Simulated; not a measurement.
# Relaxation around Mo on the Si site in SiO₂

Mo on the Si site in SiO₂, a crystal with space group P3₁21: neutral, in a supercell of 72 atoms. The atoms were relaxed with r²SCAN.

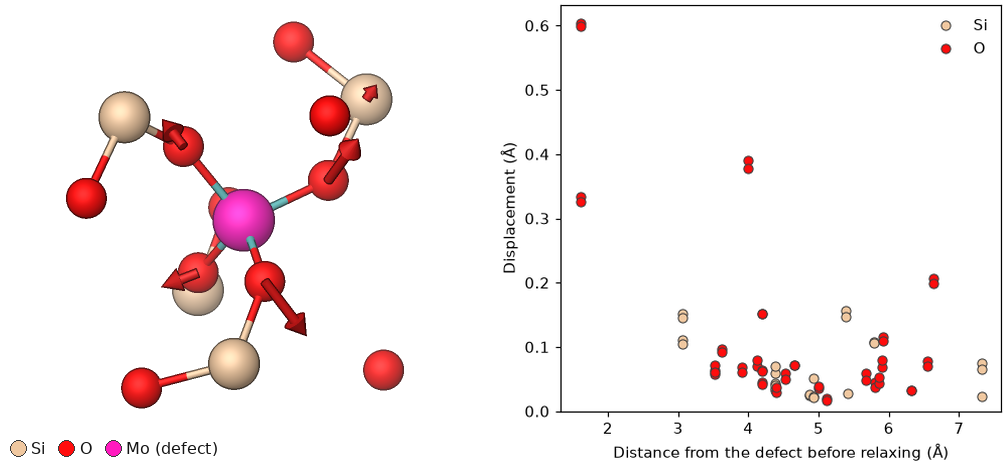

Left: the surroundings of the defect before relaxing, with arrows 2 times as long as the displacements. Right: how far each other atom moves.

The nearest neighbours of the Mo atom are four O. Their distance from it grows from 1.61 to 1.87 Å on average. Most of their motion is sideways. The largest displacement of another atom is 0.60 Å; beyond 4.9 Å, half the shortest distance between a defect and its periodic image, no atom moves by more than 0.21 Å.

Measured cost: 4.4 min on 4 threads of Intel Xeon 6975P-C (Granite Rapids), shared host (relaxation of atoms, r2SCAN, Si23MoO48, 72 atoms, k-mesh 1×1×1, cutoff 500 eV).
